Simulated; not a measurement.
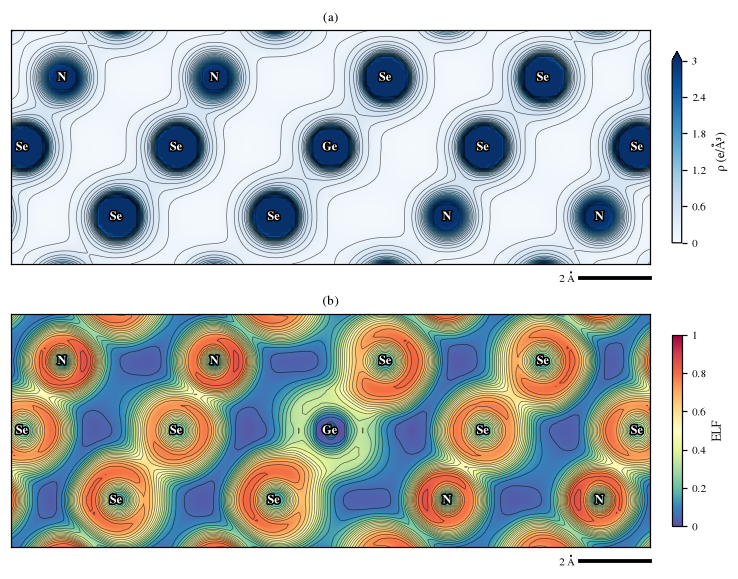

The picture shows: GeSe₇N₄. (a) valence pseudo-density; (b) ELF on the (110) plane of the conventional cell.

Space group P-3m1.

These are results of DFT PBEsol, scalar-relativistic, plane waves, PAW, not measurements.

```xyz
12
Lattice="3.4358 0.0000 0.0000 -1.7179 2.9755 0.0000 0.0000 0.0000 17.5209" Properties=species:S:1:pos:R:3 pbc="T T T"
Ge    0.0000    0.0000    8.7604
N     1.7179    0.9918   16.4176
N     0.0000    1.9837    5.4460
N     0.0000    1.9837    1.1033
N     1.7179    0.9918   12.0749
Se    0.0000    1.9837   14.8425
Se    1.7179    0.9918    2.6784
Se    0.0000    0.0000   13.1303
Se    1.7179    0.9918    7.1709
Se    0.0000    1.9837   10.3499
Se    0.0000    0.0000    0.0000
Se    0.0000    0.0000    4.3906
```

Read the bonding off the picture.

The plane passes through Ge, N and Se nuclei.
Se–N (2.25 Å): ρ is about 0.54 e/Å³ halfway; the ELF peaks at about 0.80 in the valence shell of N, 0.6 Å from its nucleus, and drops to about 0.50 between the two atoms.
Ge–Se (2.54 Å): ρ at the midpoint is about 0.46 e/Å³; the ELF is about 0.65 at the midpoint.
Se–Se (2.62 Å): ρ is about 0.44 e/Å³ halfway; the ELF is about 0.60 at the midpoint.
Between the atoms the lowest density in this plane is 0.03 e/Å³.
The ELF also peaks beside Se, away from the bonds: lone-pair regions.

Does the calculation give a band gap?

It is gapless in this calculation (a metal or semimetal).

The PBEsol cell relaxation behind this (12 atoms in its input) took 2.4 min (wall time) on 2 threads of Intel Xeon Platinum 8259CL (Skylake/Cascade Lake), with a peak memory of 0.9 GiB. Command: `dft run input.yaml --threads 2 --pin off --max-ram 5120MiB --backend cpu --events-out ev --progress --plain --runs-dir out`. The host was shared with other jobs. The program was a development build.
